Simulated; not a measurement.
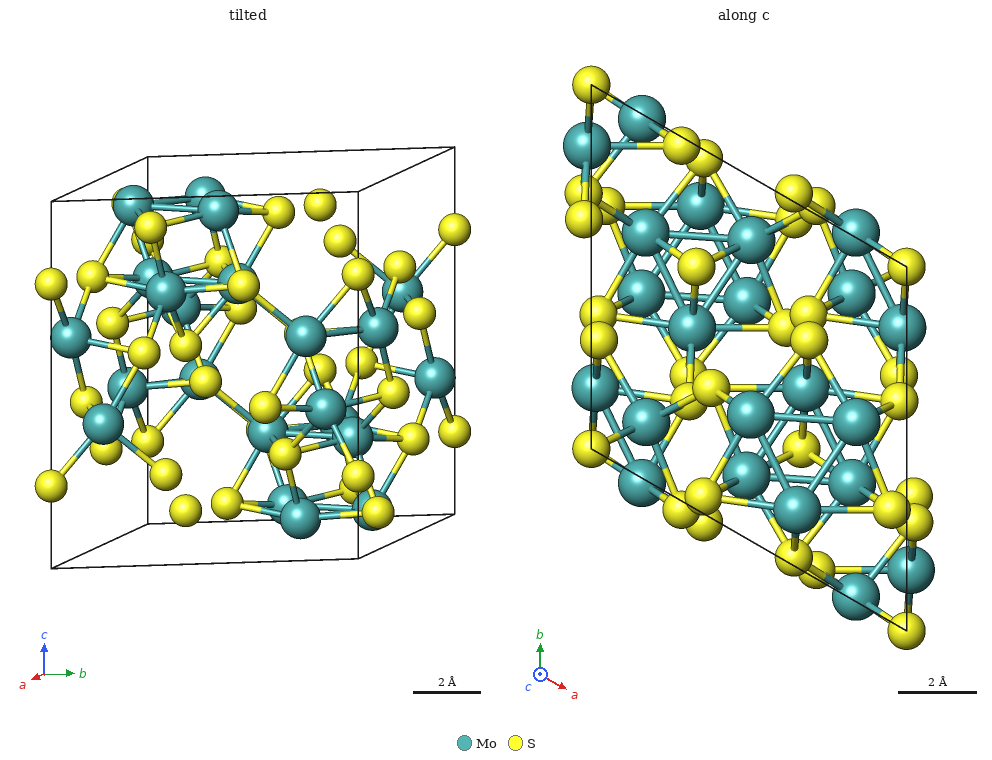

This ball-and-stick model is shown slightly off an axis and along the c axis. The lines enclose the conventional unit cell; boundary atoms appear with their images.

What structure is drawn here?

The solid is Mo3S4. The symmetry is that of R-3 (No. 148), on a rhombohedral (trigonal R) lattice. The cell has 42 atoms, namely 18 Mo, 24 S. Counting atoms within bonding range gives coordination numbers of Mo 7 and S 3 to 4 (mean 3.8). Not all metal-metal contacts are counted.

The initial geometry was a structure as deposited in the Crystallography Open Database. The cell was then strained or its atoms displaced on purpose. The atoms were relaxed in a fixed cell with DFT, PBE, plane-wave PAW, scalar-relativistic, frozen cores.

Run time: the run behind this (14 atoms in its input) took 82 s on 4 threads of Intel Xeon Platinum 8259CL (Skylake/Cascade Lake), with a peak memory of 1.3 GiB. The host was shared, and the program was a development build.
